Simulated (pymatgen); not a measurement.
# Simulated neutron powder pattern of LuBi₂ClO₄

LuBi₂ClO₄ is tetragonal, space group P4/mmm (No. 123). The neutron powder pattern was calculated from the crystal structure from 1° to 55° for neutrons of 1 Å (kinematic theory, the nuclei alone scatter, the atoms at rest). Lines under 0.5 % of the strongest are left out.

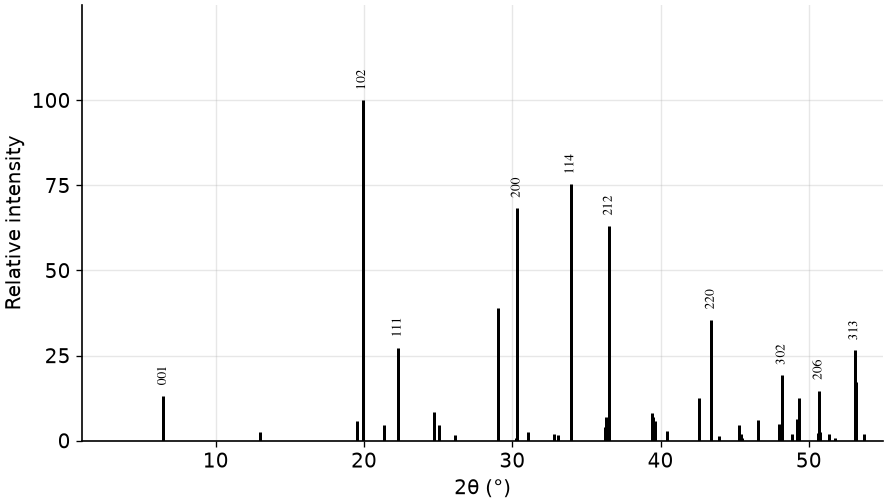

## Questions

1. What d belongs to the highest line, at 2θ = 19.90°?
2. Where would the line at 22.30° stand with neutrons of 1.8 Å?
3. (200) stands at 30.32° and (001) at 6.47°. What are a and c of this tetragonal cell?

## Answers

1. d = λ / (2 sin θ) = 1.0000 / (2 × sin 9.950°) = 2.894 Å; the planes are (102).
2. The spacing stays at 2.586 Å, so sin θ = 1.8 / (2 × 2.586) = 0.3480 and 2θ = 40.7°.
3. (200) gives a = d√(h² + k²) = 1.912 × 2.000 = 3.82 Å; (001) gives c = d = 8.856 Å.

Measured cost: 1.3 s on 1 thread of Arm Neoverse V2, shared host (pymatgen, neutron powder pattern, LuBi2ClO4).
